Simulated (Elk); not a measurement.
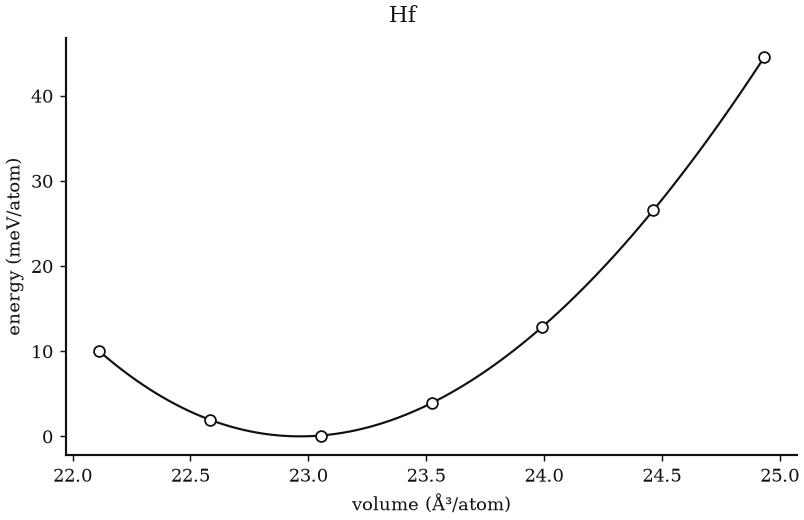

The figure shows the energy against volume for Hf, space group Im-3m (No. 229).

Cell as given: a = 3.126 Å, b = 3.126 Å, c = 3.126 Å, α = 109.47°, β = 109.47°, γ = 109.47°; 1 atom.

Method: all-electron LAPW DFT, no spin polarisation; energies at scaled volumes of the given cell, shape and fractions fixed, counted from the fit's minimum, third-order Birch-Murnaghan fit (Elk 11.2.3 (patched build)). Level: RPBE.

- k mesh: 10×10×10
- occupations: Fermi–Dirac
- smearing width: 0.05 eV
- potentials: APW+lo converged
- program settings: rgkmax 10

This calculation gives: equilibrium volume 22.96 Å³/atom and bulk modulus 95.8 GPa.

Now the level changes from RPBE to PBE. The second calculation uses k mesh 10×10×10. What happens?

The equilibrium volume falls from 22.96 to 22.31 Å³/atom (−2.8 %) and the bulk modulus rises from 95.8 to 101.9 GPa (+6.4 %).

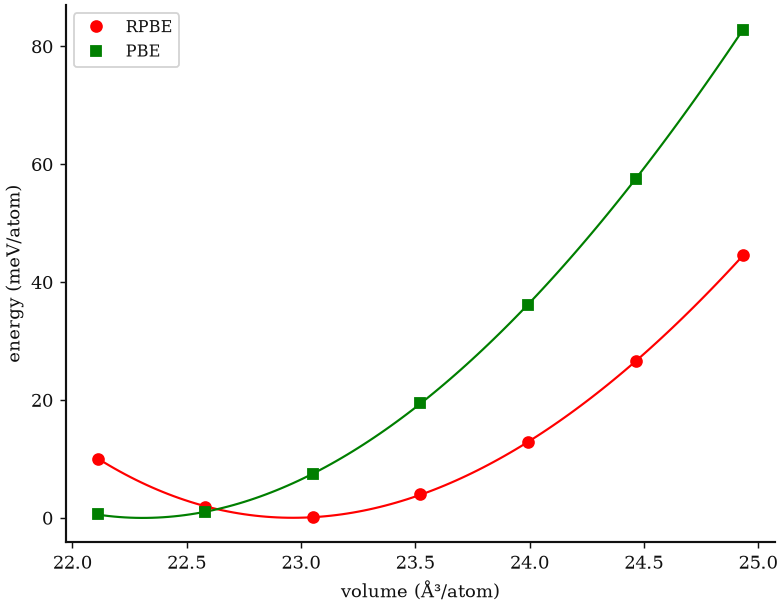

The two results together.

V0 and the bulk modulus come from third-order Birch–Murnaghan fits.

Wall times: PBE single point, 90 s on 4 threads of Arm Neoverse V1; RPBE equation of state, 2.2 min on 4 threads of Arm Neoverse N1. Launch command: `OMP_NUM_THREADS=4 elk`. Each time covers all that its run computed. The hosts were shared, so the times are rough.
